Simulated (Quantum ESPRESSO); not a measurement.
# Electron bands of Li₂Pb₃

A single layer of Li₂Pb₃ with a square cell, 6.7 Å from its lowest to its highest nuclei, a = 3.542 Å in the plane. The plot shows bands computed with PBEsol and spin–orbit coupling in Quantum ESPRESSO (a plane-wave cutoff of 1007 eV and 10 × 10 × 1 k-points). Zero is the Fermi level.

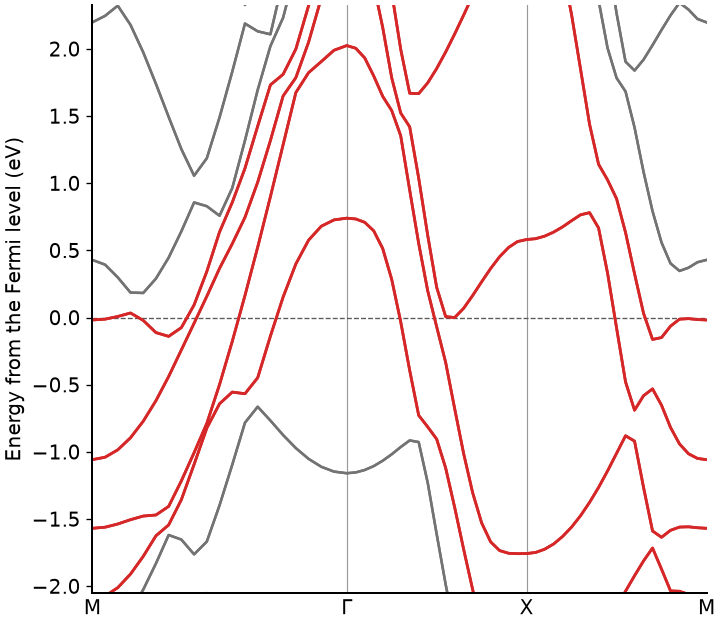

Four bands cross the Fermi level on these lines, each for both spins, so there is no gap. The lowest of them runs from −2.81 eV at X to 0.74 eV at Γ. Another, higher up, runs from −1.76 eV between X and Γ (about 5 % of the way from X) to 2.02 eV at Γ.

Wall times in the study that this comes from, which may hold more runs than are used here (Quantum ESPRESSO's pw.x, PBEsol, spin-orbit, Li2Pb3, 5 atoms, cutoff 1006.8 eV), all on 4 MPI ranks of Intel Xeon Platinum 8488C (Sapphire Rapids), shared host:

| run | k-mesh | wall time |
| --- | --- | --- |
| SCF | 10×10×1 | 5.3 min |
| bands at fixed density | – | 6.4 min |

Each time is that of one step. Some steps read the files of earlier runs, which need not all be listed here.

[This study's Quantum ESPRESSO runs used version 7.5.]
